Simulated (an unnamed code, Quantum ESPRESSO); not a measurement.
# AlAs (F-43m): Raman and infrared activity

Aim: Raman and infrared lines of AlAs (F-43m).

Program: Quantum ESPRESSO 8.0 development, patched. Level of theory: DFT LDA, scalar-relativistic, plane waves, PseudoDojo norm-conserving pseudopotentials. Results are calculated unless marked as measured.

## Step 1: Starting point

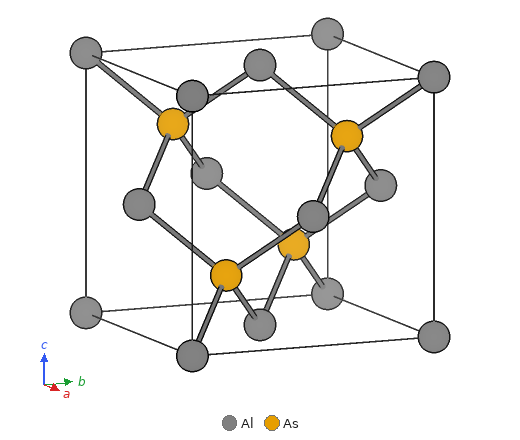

The cell as given, slightly off an axis (aluminium grey, arsenic orange). This picture shows the conventional cell, with its axes. Bonds to atoms that aren't drawn are left out. Some periodic images of atoms are drawn too.

## Step 2: A first look

Before anything dear is run, a loose run with smearing shows whether this is a metal and how far the cell is from rest.

Input file probe.in:

```
 &control
    calculation='scf',
    prefix='x',
    outdir='./tmp',
    pseudo_dir='./pseudo',
    tprnfor=.true.,
    tstress=.true.,
    verbosity='high',
 /
 &system
    ibrav=0,
    nat=2,
    ntyp=2,
    ecutwfc=80.0,
    occupations='smearing',
    smearing='gaussian',
    degauss=0.01,
 /
 &electrons
    conv_thr=1.0d-07,
    mixing_beta=0.7,
    electron_maxstep=100,
 /
ATOMIC_SPECIES
 Al     26.9815  Al.upf
 As     74.9216  As.upf
CELL_PARAMETERS angstrom
    -2.830400000    0.000000000    2.830400000
     0.000000000    2.830400000    2.830400000
    -2.830400000    2.830400000    0.000000000
ATOMIC_POSITIONS crystal
 Al     0.000000000   0.000000000   0.000000000
 As     0.250000000   0.250000000   0.250000000
K_POINTS automatic
 6 6 6 0 0 0
```

The run is started by

```sh
$ OMP_NUM_THREADS=1 mpirun -n 4 pw.x -nk 4 -in probe.in > probe.out
```

Log:

```text
[banners, grids, parts of the stress and lines that vanish by symmetry left out]
Program PWSCF v.8.0dev
     Message from routine setup:
     using ibrav=0 with symmetry is DISCOURAGED, use correct ibrav instead
[...]
kinetic-energy cutoff     =      80.0000  Ry
     charge density cutoff     =     320.0000  Ry
     scf convergence threshold =      1.0E-07
[...]
Exchange-correlation= SLA-PW-NOGX-NOGC
                           (   1   4   0   0   0   0   0)
[...]
24 Sym. Ops. (no inversion) found
[...]
(     0          1          0      )
                  (     0          0          1      )
[...]
(  0.0000000  1.0000000  0.0000000 )
                  ( -0.0000000 -0.0000000  1.0000000 )
[...]
(     1          0         -1      )
                  (     0          0         -1      )
[...]
(  0.0000000  1.0000000  0.0000000 )
[...]
(    -1          0          1      )
                  (    -1          0          0      )
[...]
( -0.0000000 -0.0000000  1.0000000 )
                  (  0.0000000 -1.0000000 -0.0000000 )
[...]
number of k points=    16  Gaussian smearing, width (Ry)=  0.0100
[...]
End of self-consistent calculation
[...]
the Fermi energy is     6.8684 ev
!    total energy              =    -216.74324414 Ry
[...]
convergence has been achieved in   6 iterations
[...]
atom    1 type  1   force =    -0.00000000   -0.00000000   -0.00000000
     atom    2 type  2   force =     0.00000000   -0.00000000    0.00000000
[...]
Total force =     0.000000     Total SCF correction =     0.000000
[...]
total   stress  (Ry/bohr**3)                   (kbar)     P=      -15.22
[...]
XML data file, charge density, pseudopotentials, collected wavefunctions

   JOB DONE.
```

Wall time 4.2 s (4 MPI ranks of Arm Neoverse V1, shared host).

Numbers from this step:

| Quantity | Value |
| --- | --- |
| volume per atom | 22.67 Å³ |
| pressure | -1.522 GPa |
| gap on the k-mesh | 1.349 eV |

A gap of 1.3 eV opens on this mesh, so the crystal is taken as an insulator; the start stands at -1.5 GPa.

## Step 3: Relaxation

The relaxation runs at a cutoff a fifth above that of the response, since stress converges more slowly with the basis than frequencies do. Forces and stress are brought to rest with tight thresholds.

Input file relax.in:

```
 &control
    calculation='vc-relax',
    prefix='x',
    outdir='./tmp',
    pseudo_dir='./pseudo',
    tprnfor=.true.,
    tstress=.true.,
    forc_conv_thr=2.0d-05,
    etot_conv_thr=1.0d-07,
    nstep=40,
 /
 &system
    ibrav=0,
    nat=2,
    ntyp=2,
    ecutwfc=96,
    occupations='fixed',
    nbnd=11,
 /
 &electrons
    conv_thr=1.0d-11,
    mixing_beta=0.7,
    electron_maxstep=100,
 /
 &ions
 /
 &cell
    press_conv_thr=0.2,
 /
ATOMIC_SPECIES
 Al     26.9815  Al.upf
 As     74.9216  As.upf
CELL_PARAMETERS angstrom
    -2.830400000    0.000000000    2.830400000
     0.000000000    2.830400000    2.830400000
    -2.830400000    2.830400000    0.000000000
ATOMIC_POSITIONS crystal
 Al     0.000000000   0.000000000   0.000000000
 As     0.250000000   0.250000000   0.250000000
K_POINTS automatic
 8 8 8 0 0 0
```

The run is started by

```sh
$ OMP_NUM_THREADS=1 mpirun -n 4 pw.x -nk 4 -in relax.in > relax.out
```

Log:

```text
[banners, grids, parts of the stress and lines that vanish by symmetry left out]
[banner, memory and clock lines left out]
Program PWSCF v.8.0dev

[...]
kinetic-energy cutoff     =      96.0000  Ry
     charge density cutoff     =     384.0000  Ry
     scf convergence threshold =      1.0E-11
[...]
energy convergence thresh.=      1.0E-07
     force convergence thresh. =      2.0E-05
     press convergence thresh. =      2.0E-01
     Exchange-correlation= SLA-PW-NOGX-NOGC
                           (   1   4   0   0   0   0   0)
[...]
24 Sym. Ops. (no inversion) found
[...]
number of k points=    29
[...]
c_bands: 1 eigenvalues not converged on the other pools
[...]
End of self-consistent calculation
[...]
highest occupied, lowest unoccupied level (ev):     6.2476    7.6013
!    total energy              =    -216.74421459 Ry
[...]
convergence has been achieved in  10 iterations
[...]
atom    1 type  1   force =     0.00000000    0.00000000    0.00000000
     atom    2 type  2   force =    -0.00000000    0.00000000   -0.00000000
     Total force =     0.000000     Total SCF correction =     0.000000
[...]
total   stress  (Ry/bohr**3)                   (kbar)     P=      -14.12
[...]
number of bfgs steps    =   0
[...]
CELL_PARAMETERS (angstrom)
[...]
ATOMIC_POSITIONS (crystal)
Al               0.0000000000        0.0000000000        0.0000000000
As               0.2500000000        0.2500000000        0.2500000000
[...]
New effective cutoffs (rho, wfc):  385.48   96.46
[...]
End of self-consistent calculation
[...]
highest occupied, lowest unoccupied level (ev):     6.3271    7.6690
!    total energy              =    -216.74438779 Ry
[...]
convergence has been achieved in   5 iterations
[...]
atom    1 type  1   force =    -0.00000000   -0.00000000   -0.00000000
     atom    2 type  2   force =    -0.00000000    0.00000000    0.00000000
     Total force =     0.000000     Total SCF correction =     0.000000
[...]
total   stress  (Ry/bohr**3)                   (kbar)     P=       -9.04
[...]
number of bfgs steps    =   1
[...]
CELL_PARAMETERS (angstrom)
[...]
ATOMIC_POSITIONS (crystal)
Al               0.0000000000       -0.0000000000        0.0000000000
As               0.2500000000        0.2500000000        0.2500000000
[...]
New effective cutoffs (rho, wfc):  388.27   97.16
[...]
End of self-consistent calculation
[...]
highest occupied, lowest unoccupied level (ev):     6.4477    7.7717
!    total energy              =    -216.74450147 Ry
[...]
convergence has been achieved in   7 iterations
[...]
atom    1 type  1   force =    -0.00000000    0.00000000   -0.00000000
     atom    2 type  2   force =     0.00000000   -0.00000000    0.00000000
     Total force =     0.000000     Total SCF correction =     0.000000
[...]
total   stress  (Ry/bohr**3)                   (kbar)     P=       -1.09
[...]
number of bfgs steps    =   2
[...]
CELL_PARAMETERS (angstrom)
[...]
ATOMIC_POSITIONS (crystal)
[...]
New effective cutoffs (rho, wfc):  388.66   97.25
[...]
End of self-consistent calculation
[...]
highest occupied, lowest unoccupied level (ev):     6.4643    7.7859
!    total energy              =    -216.74450310 Ry
[...]
convergence has been achieved in   7 iterations
[...]
atom    1 type  1   force =     0.00000000    0.00000000   -0.00000000
     atom    2 type  2   force =     0.00000000    0.00000000   -0.00000000
     Total force =     0.000000     Total SCF correction =     0.000000
[...]
total   stress  (Ry/bohr**3)                   (kbar)     P=        0.02
[...]
number of bfgs steps    =   3
[...]
small trust_radius: resetting bfgs history
[...]
CELL_PARAMETERS (angstrom)
[...]
ATOMIC_POSITIONS (crystal)
[...]
New effective cutoffs (rho, wfc):  388.65   97.25
[...]
End of self-consistent calculation
[...]
highest occupied, lowest unoccupied level (ev):     6.4641    7.7857
!    total energy              =    -216.74450310 Ry
[...]
convergence has been achieved in   3 iterations
[...]
atom    1 type  1   force =    -0.00000000    0.00000000   -0.00000000
     atom    2 type  2   force =     0.00000000    0.00000000    0.00000000
     Total force =     0.000000     Total SCF correction =     0.000000
[...]
total   stress  (Ry/bohr**3)                   (kbar)     P=        0.01
[...]
bfgs converged in   5 scf cycles and   4 bfgs steps
[...]
End of BFGS Geometry Optimization
     Final enthalpy           =    -216.7445030962 Ry
     File ./tmp/x.bfgs deleted, as requested
[...]
CELL_PARAMETERS (angstrom)
[...]
ATOMIC_POSITIONS (crystal)
Al              -0.0000000000       -0.0000000000        0.0000000000
As               0.2500000000        0.2500000000        0.2500000000
[...]
Final scf calculation at the relaxed structure.
[...]
kinetic-energy cutoff     =      96.0000  Ry
     charge density cutoff     =     384.0000  Ry
     scf convergence threshold =      1.0E-13
[...]
press convergence thresh. =      2.0E-01
     Exchange-correlation= SLA-PW-NOGX-NOGC
                           (   1   4   0   0   0   0   0)
[...]
24 Sym. Ops. (no inversion) found
[...]
number of k points=    29
[...]
c_bands: 1 eigenvalues not converged on the other pools
[...]
End of self-consistent calculation
[...]
highest occupied, lowest unoccupied level (ev):     6.4642    7.7857
!    total energy              =    -216.74449808 Ry
[...]
convergence has been achieved in  11 iterations
[...]
atom    1 type  1   force =     0.00000000   -0.00000000    0.00000000
     atom    2 type  2   force =    -0.00000000    0.00000000   -0.00000000
     Total force =     0.000000     Total SCF correction =     0.000000
[...]
total   stress  (Ry/bohr**3)                   (kbar)     P=       -0.00
[...]
XML data file, charge density, pseudopotentials, collected wavefunctions
```

Wall time 40 s (4 MPI ranks); 2.6 min of CPU time.

Step by step:

```
step  energy less that of the first step (eV)  largest force (eV/Å)  pressure (GPa)  volume (Å³)
   1                                   0.0000                0.0000           -1.41        45.35
   2                                  -0.0024                0.0000           -0.90        45.02
   3                                  -0.0039                0.0000           -0.11        44.54
   4                                  -0.0039                0.0000            0.00        44.47
   5                                  -0.0039                0.0000            0.00        44.47
   6                                  -0.0039                0.0000            0.00        44.47
```

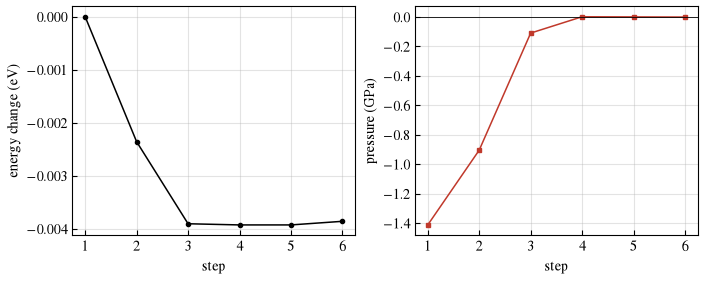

Energy and pressure along the relaxation.

```
conventional cell, symmetrised  before  after  change
                         a (Å)   5.661  5.624  -0.6 %
                         b (Å)   5.661  5.624  -0.6 %
                         c (Å)   5.661  5.624  -0.6 %
              volume (Å³/atom)   22.67  22.24  -1.9 %
```

The relaxed structure:

```cif
data_structure
_symmetry_space_group_name_H-M 'P 1'
_symmetry_Int_Tables_number 1
_cell_length_a 3.9768
_cell_length_b 3.9768
_cell_length_c 3.9768
_cell_angle_alpha 60.000
_cell_angle_beta 60.000
_cell_angle_gamma 60.000
_cell_volume 44.47
loop_
_atom_site_label
_atom_site_type_symbol
_atom_site_fract_x
_atom_site_fract_y
_atom_site_fract_z
_atom_site_occupancy
Al1 Al 0.00000 0.00000 0.00000 1
As2 As 0.25000 0.25000 0.25000 1
```

The last row of the table of steps is pw.x's closing run on a basis chosen anew for the final cell, so its energy can jump.

This step gave:

- volume per atom: 22.24 Å³
- pressure: 0 GPa
- gap on the k-mesh: 1.322 eV

The volume changes by -1.9 % from the cell with which this run began.

## Step 4: Ground state

Perturbation theory inherits every error of the wavefunctions, so the threshold is set near the limit of the arithmetic. With a gap, occupations are fixed, which also allows the response to an electric field.

Input file scf.in:

```
 &control
    calculation='scf',
    prefix='x',
    outdir='./tmp',
    pseudo_dir='./pseudo',
    tprnfor=.true.,
    tstress=.true.,
 /
 &system
    ibrav=0,
    nat=2,
    ntyp=2,
    ecutwfc=80.0,
    occupations='fixed',
    nbnd=11,
 /
 &electrons
    conv_thr=1.0d-12,
    mixing_beta=0.7,
    electron_maxstep=100,
 /
ATOMIC_SPECIES
 Al     26.9815  Al.upf
 As     74.9216  As.upf
CELL_PARAMETERS angstrom
    -2.812041434    0.000000000    2.812041434
     0.000000000    2.812041434    2.812041434
    -2.812041434    2.812041434    0.000000000
ATOMIC_POSITIONS crystal
 Al     0.000000000   0.000000000   0.000000000
 As     0.250000000   0.250000000   0.250000000
K_POINTS automatic
 8 8 8 0 0 0
```

The run is started by

```sh
$ OMP_NUM_THREADS=1 mpirun -n 4 pw.x -nk 4 -in scf.in > scf.out
```

Log:

```text
[banners, grids, parts of the stress and lines that vanish by symmetry left out]
[banner, memory and clock lines left out]
Program PWSCF v.8.0dev

[...]
kinetic-energy cutoff     =      80.0000  Ry
     charge density cutoff     =     320.0000  Ry
     scf convergence threshold =      1.0E-12
[...]
Exchange-correlation= SLA-PW-NOGX-NOGC
                           (   1   4   0   0   0   0   0)
[...]
24 Sym. Ops. (no inversion) found
[...]
number of k points=    29
[...]
End of self-consistent calculation
[...]
highest occupied, lowest unoccupied level (ev):     6.4643    7.7859
!    total energy              =    -216.74436447 Ry
[...]
convergence has been achieved in  10 iterations
[...]
atom    1 type  1   force =     0.00000000    0.00000000    0.00000000
     atom    2 type  2   force =     0.00000000    0.00000000   -0.00000000
     Total force =     0.000000     Total SCF correction =     0.000000
[...]
total   stress  (Ry/bohr**3)                   (kbar)     P=       -1.20
[...]
XML data file, charge density, pseudopotentials, collected wavefunctions
```

It took 8.5 s on 4 MPI ranks; 33 s of CPU time.

This step gave:

| Item | Value |
| --- | --- |
| pressure | -0.12 GPa |

The cell stands at -0.12 GPa, close enough for phonons.

(Part 1 of 3 ends here.)

[Host names and launcher messages were left out of these logs when they were recorded.]

[Logs are printed without paths, hosts, clocks, repeated set-up lines and the standing remarks that a program may print on its own settings, such as how far it seeks lower states.]

[Hosts, paths, dates, database ids (printed as entryN), source tags and the programs' standing remarks are cut or masked in the printed files.]
